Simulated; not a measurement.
# GdNi₂: magnetic order against temperature

GdNi₂ (space group Fd3̄m, No. 227), with a = 7.146 Å. Classical Heisenberg spins (432 of them), simulated by Monte Carlo with exchange couplings computed with PBEsol with a Hubbard term (U − J = 6.0 eV on Gd, a chosen value on which the result depends).

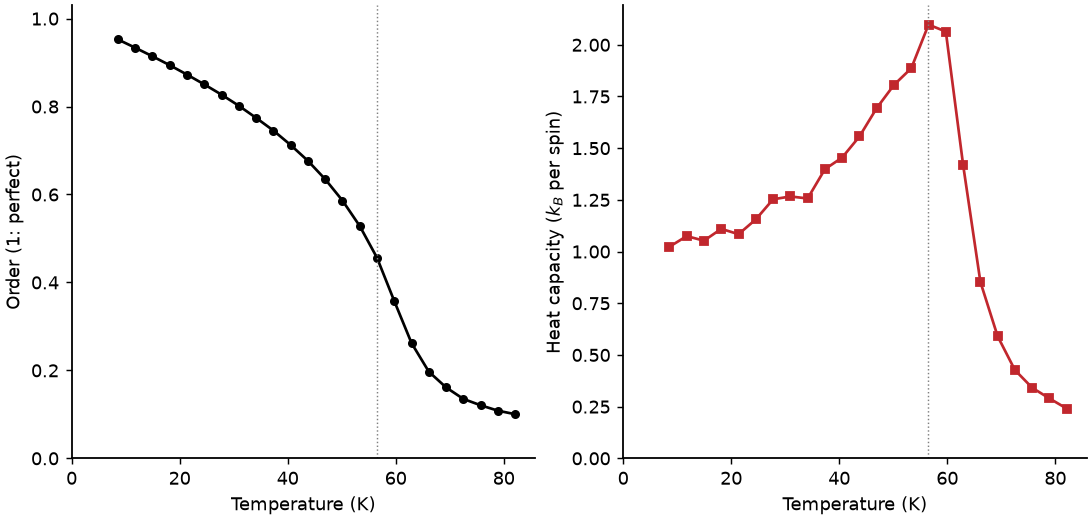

The heat capacity peaks near 56 K, where the ferromagnetic order breaks down. Mean-field theory with the same couplings puts the transition at 74 K, about 30 % higher, because it leaves out the fluctuations of neighbouring spins. Couplings and temperature belong to the order that was computed; the real material may order differently. Above the peak a little order remains because the simulated piece of crystal is finite, and the scatter of the points is statistical. Towards low temperature the heat capacity tends to one k_B per spin, not to zero: the spins are classical vectors.

The structure is taken as given: this run doesn't tell whether it is the form that the compound takes at room conditions.

Measured cost: 30 min on 4 threads of Arm Neoverse V2, shared host (SCF, exchange couplings and bands, from a saved state, PBEsol+U, spin-polarised, GdNi2, 6 atoms, k-mesh 10×10×10, cutoff 420 eV). The earlier runs whose files it reads are not counted.
